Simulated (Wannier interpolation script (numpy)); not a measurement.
# MoP: a map of the Berry curvature

MoP (space group P6̄m2, No. 187), a = 3.223 Å and c = 3.191 Å. PBE with spin–orbit coupling in Quantum ESPRESSO; Wannier functions on 5 × 5 × 4 k-points give the curvature at any point between. The map shows the x component of the Berry curvature of the filled states on the plane through Γ at right angles to x, over one repeat of the reciprocal lattice. Here x lies along a and z along c.

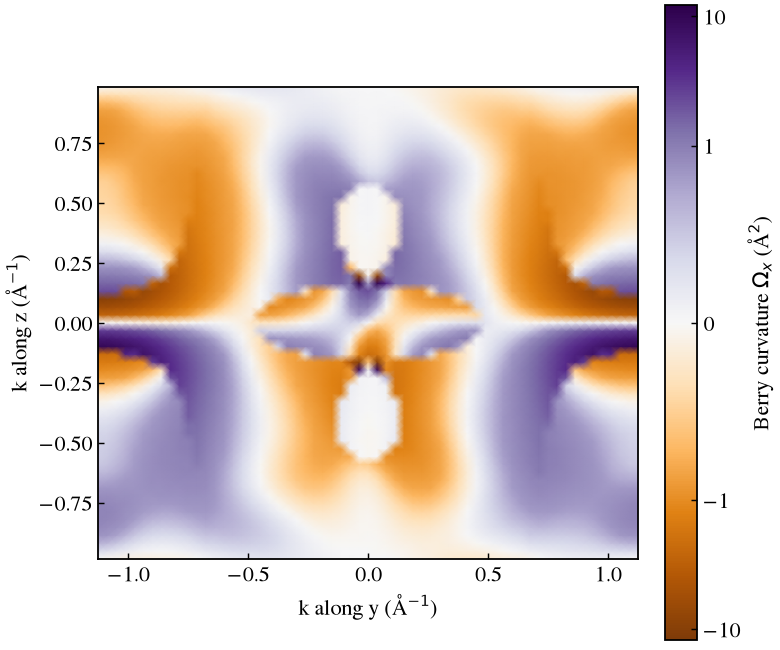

The curvature is uneven: 14 % of the points hold half of its total size. Sampled on 61 × 61 points, the values run from −11.0 to 12.1 Å², and the colour scale is logarithmic away from zero. The points lie 0.038 Å⁻¹ apart; finer structure doesn't show, so thin lines can break up into dashes, and the extremes depend on the spacing. Without magnetism the curvature is odd in k and cancels over the whole zone. It shows only where the crystal lacks a centre of inversion.

Unless a measurement is named, the values are calculated.

Wall times in the study that this comes from, which may hold more runs than are used here (PBE, spin-orbit, MoP, 2 atoms, cutoff 925.2 eV), on shared hosts:

| program | run | k-mesh | hardware | wall time |
| --- | --- | --- | --- | --- |
| Quantum ESPRESSO's pw.x | SCF | 8×8×7 | 4 MPI ranks of Arm Neoverse V1 | 16 s |
| Quantum ESPRESSO's pw.x | states at fixed density | 5×5×4 | 4 MPI ranks of Arm Neoverse V1 | 75 s |
| Wannier interpolation script | sums over meshes up to 95×95×76 | 5×5×4 | 4 threads of Arm Neoverse V1 | 35 s |

Each time is that of one step. Some steps read the files of earlier runs, which need not all be listed here.
